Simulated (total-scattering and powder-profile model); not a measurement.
# Pair distribution function of SbAs

SbAs (space group R3m, No. 160); a = 4.065 Å and c = 11.150 Å (computed by DFT). The reduced pair distribution function G(r) below was computed from this structure for X-rays, with data up to Q = 18 Å⁻¹.

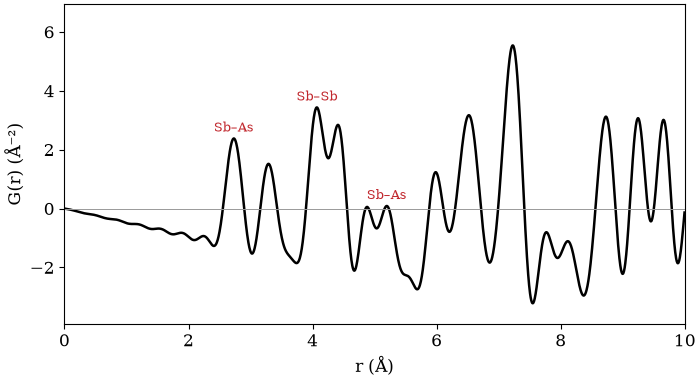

Sb–As pairs make the first peak, at 2.73 Å. In the structure Sb has three As neighbours at 2.73 Å. Next come Sb–As pairs at 3.30 Å. With X-rays a pair counts by the product of its electrons: Sb–Sb weighs 2.4 times as much as As–As. Below the first distance there are no pairs, so G(r) falls along −4πρ₀r, here with ρ₀ = 0.038 atoms/Å³; the ripples on that line and between the peaks come from the cut at Q = 18 Å⁻¹.
